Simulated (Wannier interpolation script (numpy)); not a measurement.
# Berry curvature of TaP

TaP in the hexagonal space group P6̄m2; a = 3.320 Å and c = 3.312 Å. The curvature comes from a PBE run with spin–orbit coupling in the unnamed code, interpolated by Wannier functions on 5 × 5 × 4 k-points. The map shows the x component of the Berry curvature of the filled states on the plane through Γ at right angles to x, over one repeat of the reciprocal lattice. Here x lies along a and z along c.

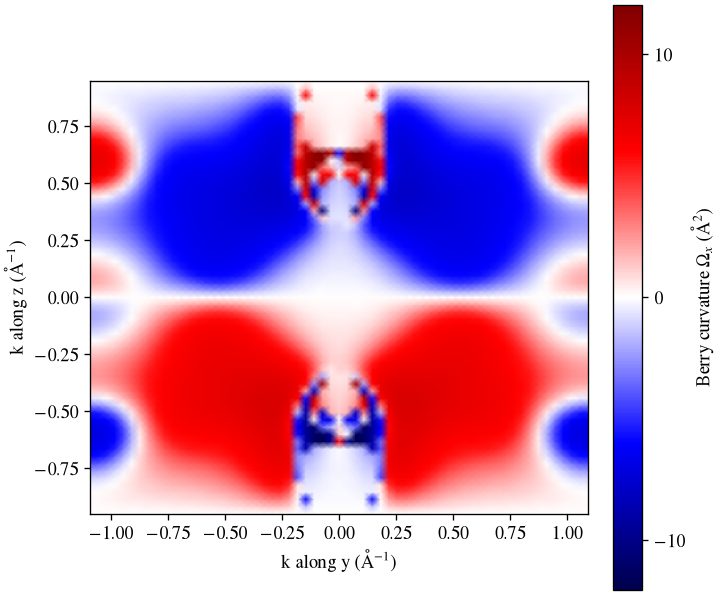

The curvature is uneven: 18 % of the points hold half of its total size. Sampled on 61 × 61 points, the values run from −26 to 26 Å², and the colour scale is logarithmic away from zero. The points lie 0.036 Å⁻¹ apart; finer structure doesn't show, so thin lines can break up into dashes, and the extremes depend on the spacing. The crystal isn't magnetic, so the curvature at −k is the negative of that at k and the sum over the zone vanishes: there is no anomalous Hall effect. The structure is taken as given: this run doesn't tell whether it is the form that the compound takes at room conditions.

Values given without a source come from calculations.

Cost of the run (Wannier interpolation script, sums over meshes up to 90×90×72, PBE, spin-orbit, TaP, 2 atoms, k-mesh 5×5×4, cutoff 630 eV): 62 s of wall time on 2 threads of Arm Neoverse V1, shared host. The earlier runs whose files it reads are not counted.
